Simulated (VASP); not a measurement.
# Run report: NiO, geometry relaxation (part 1 of 2)

- system: NiO (Fm-3m, 2 atoms in the cell)
- method: Kohn-Sham DFT of a periodic cell, optB88-vdW, VASP PAW PBE potentials, recommended, spin-polarised (VASP 6.6.1)

The structure derives from an entry of the Crystallography Open Database.

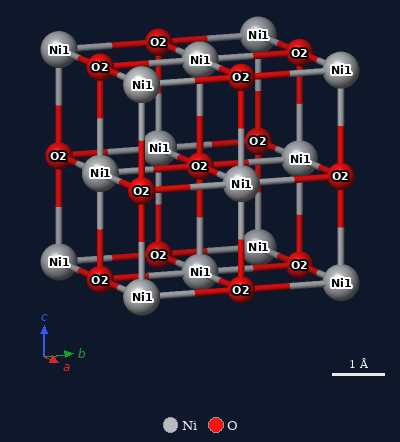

*The structure as given in the input (ball-and-stick view of the cell 4 times as large as that of the calculation, set on its symmetry axes, seen slightly off an axis; atoms are numbered from 1 in the order of the input).*

Near neighbours in the crystal (not all of them lie inside the picture): Ni has 6 O at 2.09 Å; O has 6 Ni at 2.09 Å.

## INCAR
```
SYSTEM = NiO
PREC = Accurate ; ENCUT = 600
EDIFF = 1E-7 ; ISMEAR = -1
SIGMA = 0.05 ; LREAL = .FALSE.
LASPH = .TRUE. ; NELM = 150
ALGO = Normal ; ISIF = 3
LWAVE = .FALSE. ; LCHARG = .FALSE.
ISPIN = 2 ; MAGMOM = 1 0
LORBIT = 11 ; LMAXMIX = 4
GGA = BO ; LUSE_VDW = .TRUE.
AGGAC = 0.0 ; PARAM1 = 0.1833333333
PARAM2 = 0.22 ; IBRION = 2
NSW = 60 ; EDIFFG = -0.02
```

## KPOINTS
```
regular mesh
0
G
  11 11 11
  0 0 0
```

## POSCAR
```
NiO
1.0
    0.0000000000      2.0859016414      2.0859016414
    2.0859016414      0.0000000000      2.0859016414
    2.0859016414      2.0859016414      0.0000000000
Ni O
1 1
Direct
    0.0000000000      0.0000000000      0.0000000000
    0.5000000000      0.5000000000      0.5000000000
```

Hardware: 1 thread of Intel Xeon @ 2.90GHz (Ice Lake), 128 GiB of memory available, shared host.

Launched with:
```bash
cat potpaw_PBE.64/Ni/POTCAR potpaw_PBE.64/O/POTCAR > POTCAR
mpirun -np 1 vasp_std > vasp.out
```

## OSZICAR
```
N       E                     dE             d eps       ncg     rms          rms(c)
DAV:   1     0.101317205664E+03    0.10132E+03   -0.85349E+03  2952   0.170E+03
DAV:   2    -0.284919559099E+01   -0.10417E+03   -0.91933E+02  3117   0.311E+02
DAV:   3    -0.941618990433E+01   -0.65670E+01   -0.63067E+01  3197   0.860E+01
DAV:   4    -0.949152458217E+01   -0.75335E-01   -0.75243E-01  3268   0.923E+00
DAV:   5    -0.949316616582E+01   -0.16416E-02   -0.16415E-02  3235   0.141E+00    0.141E+01
DAV:   6    -0.853262392095E+01    0.96054E+00   -0.16556E+01  3219   0.815E+01    0.160E+01
DAV:   7    -0.728729111456E+01    0.12453E+01   -0.62434E+00  3362   0.698E+01    0.562E+00
DAV:   8    -0.725871609214E+01    0.28575E-01   -0.39530E-01  3620   0.116E+01    0.323E+00
DAV:   9    -0.726546032075E+01   -0.67442E-02   -0.52170E-02  4199   0.448E+00    0.968E-01
DAV:  10    -0.726636823405E+01   -0.90791E-03   -0.64478E-03  3106   0.112E+00    0.317E-01
DAV:  11    -0.726685993408E+01   -0.49170E-03   -0.49247E-04  3837   0.428E-01    0.214E-01
DAV:  12    -0.726670669140E+01    0.15324E-03   -0.16299E-03  3455   0.108E+00    0.762E-02
DAV:  13    -0.726685928582E+01   -0.15259E-03   -0.30589E-04  3364   0.233E-01    0.711E-02
DAV:  14    -0.726686260018E+01   -0.33144E-05   -0.49397E-05  3866   0.204E-01    0.397E-02
DAV:  15    -0.726685542934E+01    0.71708E-05   -0.49049E-05  4070   0.152E-01    0.291E-03
DAV:  16    -0.726685481621E+01    0.61313E-06   -0.41002E-06  2967   0.225E-02    0.213E-03
DAV:  17    -0.726685629849E+01   -0.14823E-05   -0.22344E-07  2298   0.120E-02    0.156E-03
DAV:  18    -0.726685611094E+01    0.18754E-06   -0.18233E-08  1491   0.280E-03    0.115E-03
DAV:  19    -0.726685578122E+01    0.32972E-06   -0.25397E-08  1491   0.436E-03    0.395E-04
DAV:  20    -0.726685569651E+01    0.84707E-07   -0.12452E-08  1486   0.188E-03
   1 F= -.72668557E+01 E0= -.72602980E+01  d E =-.726686E+01  mag=     1.4874
       N       E                     dE             d eps       ncg     rms          rms(c)
DAV:   1    -0.728429388102E+01   -0.17438E-01   -0.27592E-01  3052   0.923E+00    0.995E-01
DAV:   2    -0.726981575845E+01    0.14478E-01   -0.62878E-02  3262   0.590E+00    0.659E-01
DAV:   3    -0.726791819316E+01    0.18976E-02   -0.10748E-02  3881   0.286E+00    0.343E-01
DAV:   4    -0.726739415448E+01    0.52404E-03   -0.15485E-03  4198   0.880E-01    0.959E-02
DAV:   5    -0.726727832414E+01    0.11583E-03   -0.18558E-04  3795   0.173E-01    0.833E-02
DAV:   6    -0.726726357227E+01    0.14752E-04   -0.32524E-05  3137   0.113E-01    0.446E-02
DAV:   7    -0.726726346908E+01    0.10319E-06   -0.38071E-05  3705   0.109E-01    0.209E-02
DAV:   8    -0.726725790336E+01    0.55657E-05   -0.79146E-06  3526   0.382E-02    0.445E-03
DAV:   9    -0.726725825376E+01   -0.35039E-06   -0.40770E-07  3425   0.109E-02    0.302E-03
DAV:  10    -0.726725851295E+01   -0.25920E-06   -0.34387E-08  1481   0.400E-03    0.114E-03
DAV:  11    -0.726725868463E+01   -0.17168E-06   -0.27572E-08  1476   0.367E-03    0.346E-04
DAV:  12    -0.726725881144E+01   -0.12681E-06   -0.78689E-09  1466   0.156E-03    0.124E-04
DAV:  13    -0.726725879289E+01    0.18551E-07   -0.23058E-09  1471   0.784E-04
   2 F= -.72672588E+01 E0= -.72608076E+01  d E =-.403096E-03  mag=     1.5295
       N       E                     dE             d eps       ncg     rms          rms(c)
DAV:   1    -0.726924475238E+01   -0.19859E-02   -0.30562E-02  3067   0.307E+00    0.331E-01
DAV:   2    -0.726760597229E+01    0.16388E-02   -0.68011E-03  3247   0.190E+00    0.212E-01
DAV:   3    -0.726745669861E+01    0.14927E-03   -0.11247E-03  3905   0.931E-01    0.117E-01
DAV:   4    -0.726738715197E+01    0.69547E-04   -0.16764E-04  4203   0.298E-01    0.325E-02
DAV:   5    -0.726737849903E+01    0.86529E-05   -0.21688E-05  4142   0.617E-02    0.273E-02
DAV:   6    -0.726737799792E+01    0.50111E-06   -0.33322E-06  3107   0.339E-02    0.135E-02
DAV:   7    -0.726737945881E+01   -0.14609E-05   -0.32519E-06  3772   0.319E-02    0.655E-03
DAV:   8    -0.726738098088E+01   -0.15221E-05   -0.62903E-07  3073   0.122E-02    0.156E-03
DAV:   9    -0.726738089532E+01    0.85558E-07   -0.34312E-08  1456   0.343E-03
   3 F= -.72673809E+01 E0= -.72608977E+01  d E =-.525199E-03  mag=     1.5162
```

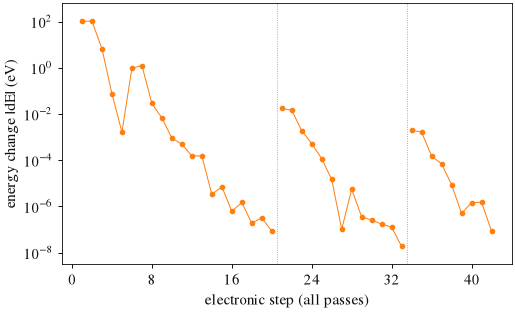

*Convergence of the self-consistent field: energy change |dE| against the electronic step. Each stretch between dotted lines is the SCF of one geometry step of a relaxation.*

The 3 ionic steps take 9 to 20 electronic steps each. The density is held fixed in the first few steps, and dE rises again when its update begins.

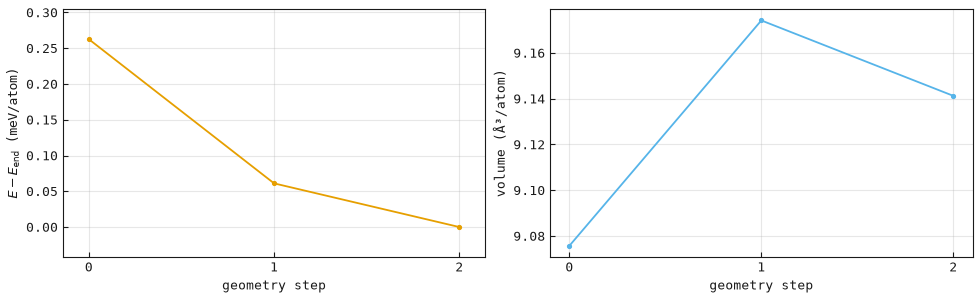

*Progress of the relaxation, step by step (steps are counted from 0).*

Over 2 geometry steps the energy falls by 0.3 meV per atom. All forces vanish by symmetry, so only the cell relaxes. No atom moves by more than 0.005 Å relative to the cell. Cell: a = b = c 4.172 → 4.182 Å (+0.2 %). Volume +0.7 %. Among the contacts that change: Ni1–O2 2.086 → 2.091 Å. The space group stays Fm-3m (No. 225). (Atoms are counted from 1 in the order of the input.)

## Parts of OUTCAR
```
SYSTEM = NiO
   PREC = Accurate
   ENCUT = 600
   EDIFF = 1E-7
   ISMEAR = -1
   LREAL = .FALSE.
   LASPH = .TRUE.
   NELM = 150
   ISIF = 3
   ISPIN = 2
   LORBIT = 11
   GGA = BO
   IBRION = 2
   NSW = 60
   EDIFFG = -0.02

 ion  position               nearest neighbor table
   1  0.000  0.000  0.000-   2 2.09   2 2.09   2 2.09   2 2.09   2 2.09   2 2.09
   2  0.500  0.500  0.500-   1 2.09   1 2.09   1 2.09   1 2.09   1 2.09   1 2.09

  LATTYP: Found a face centered cubic cell.
 ALAT       =     4.1718032828

  Lattice vectors:

 A1 = (   0.0000000000,   2.0859016414,   2.0859016414)
 A2 = (   2.0859016414,   0.0000000000,   2.0859016414)
 A3 = (   2.0859016414,   2.0859016414,   0.0000000000)

Analysis of symmetry for initial positions (statically):
=====================================================================
 Subroutine PRICEL returns:
 Original cell was already a primitive cell.

 Routine SETGRP: Setting up the symmetry group for a
 face centered cubic supercell.

 Subroutine GETGRP returns: Found 48 space group operations
 (whereof 48 operations were pure point group operations)
 out of a pool of 48 trial point group operations.

The static configuration has the point symmetry O_h .

Analysis of symmetry for dynamics (positions and initial velocities):
=====================================================================
 Subroutine PRICEL returns:
 Original cell was already a primitive cell.

 Routine SETGRP: Setting up the symmetry group for a
 face centered cubic supercell.

 Subroutine GETGRP returns: Found 48 space group operations
 (whereof 48 operations were pure point group operations)
 out of a pool of 48 trial point group operations.

The dynamic configuration has the point symmetry O_h .

Analysis of structural, dynamic, and magnetic symmetry:
=====================================================================
 Subroutine PRICEL returns:
 Original cell was already a primitive cell.

 Routine SETGRP: Setting up the symmetry group for a
 face centered cubic supercell.

 Subroutine GETGRP returns: Found 48 space group operations
 (whereof 48 operations were pure point group operations)
 out of a pool of 48 trial point group operations.

The overall configuration has the point symmetry O_h .

 Subroutine INISYM returns: Found 48 space group operations
 (whereof 48 operations are pure point group operations),
 and found     1 'primitive' translations

----------------------------------------------------------------------------------------

                                     Primitive cell

  volume of cell :      18.1515

  direct lattice vectors                    reciprocal lattice vectors
     0.000000000  2.085901641  2.085901641    -0.239704495  0.239704495  0.239704495
     2.085901641  0.000000000  2.085901641     0.239704495 -0.239704495  0.239704495
     2.085901641  2.085901641  0.000000000     0.239704495  0.239704495 -0.239704495

  length of vectors
     2.949910391  2.949910391  2.949910391     0.415180364  0.415180364  0.415180364

  position of ions in fractional coordinates (direct lattice)
     0.000000000  0.000000000  0.000000000
     0.500000000  0.500000000  0.500000000

  ion indices of the primitive-cell ions
   primitive index   ion index
                 1           1
                 2           2

----------------------------------------------------------------------------------------

 KPOINTS: regular mesh

Automatic generation of k-mesh.
 Grid dimensions read from file:
 generate k-points for:   11   11   11

 Generating k-lattice:

  Cartesian coordinates                     Fractional coordinates (reciprocal lattice)
    -0.021791318  0.021791318  0.021791318     0.090909091  0.000000000  0.000000000
     0.021791318 -0.021791318  0.021791318     0.000000000  0.090909091  0.000000000
     0.021791318  0.021791318 -0.021791318     0.000000000  0.000000000  0.090909091

  Length of vectors
     0.037743669  0.037743669  0.037743669

  Shift w.r.t. Gamma in fractional coordinates (k-lattice)
     0.000000000  0.000000000  0.000000000

 Subroutine IBZKPT returns following result:
 ===========================================

 Found     56 irreducible k-points:

 Following reciprocal coordinates:
            Coordinates               Weight
  0.000000  0.000000  0.000000      1.000000
  0.090909  0.000000  0.000000      8.000000
  0.181818  0.000000  0.000000      8.000000
  0.272727  0.000000  0.000000      8.000000
  0.363636  0.000000  0.000000      8.000000
  0.454545  0.000000  0.000000      8.000000
  0.090909  0.090909  0.000000      6.000000
  0.181818  0.090909  0.000000     24.000000
  0.272727  0.090909  0.000000     24.000000
  0.363636  0.090909  0.000000     24.000000
  0.454545  0.090909  0.000000     24.000000
 -0.454545  0.090909  0.000000     24.000000
 -0.363636  0.090909  0.000000     24.000000
 -0.272727  0.090909  0.000000     24.000000
 -0.181818  0.090909  0.000000     24.000000
 -0.090909  0.090909  0.000000     12.000000
  0.181818  0.181818  0.000000      6.000000
  0.272727  0.181818  0.000000     24.000000
  0.363636  0.181818  0.000000     24.000000
  0.454545  0.181818  0.000000     24.000000
 -0.454545  0.181818  0.000000     24.000000
 -0.363636  0.181818  0.000000     24.000000
 -0.272727  0.181818  0.000000     24.000000
 -0.181818  0.181818  0.000000     12.000000
 [... further k-points ...]
   k-points           NKPTS =     56   k-points in BZ     NKDIM =     56   number of bands    NBANDS=     13
   number of dos      NEDOS =    301   number of ions     NIONS =      2
   total plane-waves  NPLWV =  13824
   dimension x,y,z NGX =    24 NGY =   24 NGZ =   24
   dimension x,y,z NGXF=    48 NGYF=   48 NGZF=   48
   ions per type =               1   1
   NGX,Y,Z   is equivalent  to a cutoff of  13.53, 13.53, 13.53 a.u.
   NGXF,Y,Z  is equivalent  to a cutoff of  27.05, 27.05, 27.05 a.u.
 SYSTEM =  NiO
   PREC   = accura    normal or accurate (medium, high low for compatibility)
   ISTART =      0    job   : 0-new  1-cont  2-samecut
   ICHARG =      2    charge: 1-file 2-atom 10-const
   ISPIN  =      2    spin polarized calculation?
   LNONCOLLINEAR =      F non collinear calculations
   LSORBIT =      F    spin-orbit coupling
   LASPH  =      T    aspherical Exc in radial PAW
   ENCUT  =  600.0 eV  44.10 Ry    6.64 a.u.   5.89  5.89  5.89*2*pi/ulx,y,z
   NELM   =    150;   NELMIN=  2; NELMDL= -5     # of ELM steps
   EDIFF  = 0.1E-06   stopping-criterion for ELM
   LREAL  =      F    real-space projection
   EDIFFG = -.2E-01   stopping-criterion for IOM
   NSW    =     60    number of steps for IOM
   IBRION =      2    ionic relax: 0-MD 1-quasi-New 2-CG
   NFREE  =      1    steps in history (QN), initial steepest desc. (CG)
   ISIF   =      3    stress and relaxation
   ISYM   =      2    0-nonsym 1-usesym 2-fastsym
   POTIM  = 0.5000    time-step for ionic-motion
   TEBEG  =    0.0;   TEEND  =   0.0 temperature during run
   PSTRESS=    0.0 pullay stress
   NELECT =      16.0000    total number of electrons
   NUPDOWN=      -1.0000    fix difference up-down
   EMIN   =  10.00;   EMAX   =-10.00  energy-range for DOS
   EFERMI =   0.00;   METHOD = LEGACY
   ISMEAR =    -1;   SIGMA  =   0.05  broadening in eV -4-tet -1-fermi 0-gaus
   EFERMI_NEDOS =   21; number of points for ismear=-14 and -15
   IALGO  =     38    algorithm
   IMIX   =      4    mixing-type and parameters
     AMIX     =   0.40;   BMIX     =  1.00
     AMIX_MAG =   1.60;   BMIX_MAG =  1.00
  volume/ion in A,a.u.               =       9.08        61.25
  Fermi-wavevector in a.u.,A,eV,Ry     =   1.569680  2.966264 33.523312  2.463894
  Thomas-Fermi vector in A             =   2.671526
   LORBIT       =     11    0 simple, 1 ext, 2 COOP (PROOUT), +10 PAW based schemes
   GGA     = BO    functional components
   LHFCALC =     F    Hartree Fock is set to
   AEXX    =    0.0000 exact exchange contribution
   IVDW_NL    =     1    kernel type
   BPARAM     = 6.3000
   IVDW    =     0    specifies the selected vdW correction
   LEPSILON=     F    determine dielectric tensor
   LRPA    =     F    only Hartree local field effects (RPA)
 conjugate gradient relaxation of ions
 spin polarized calculation
  energy-cutoff  :      600.00
  volume of cell :       18.15
 maximum number of plane-waves:       620
   NGX = 11   NGY = 11   NGZ = 11

--------------------------------------- Ionic step        1  -------------------------------------------

 number of electron      16.0000001 magnetization       1.4874532

 Free energy of the ion-electron system (eV)
  ---------------------------------------------------
  ext. energy  EPLUGINS =         0.00000000
  ---------------------------------------------------
  free energy    TOTEN  =        -7.26685570 eV

  energy without entropy =       -7.25374024  energy(sigma->0) =       -7.26029797

------------------------ aborting loop because EDIFF is reached ----------------------------------------
```
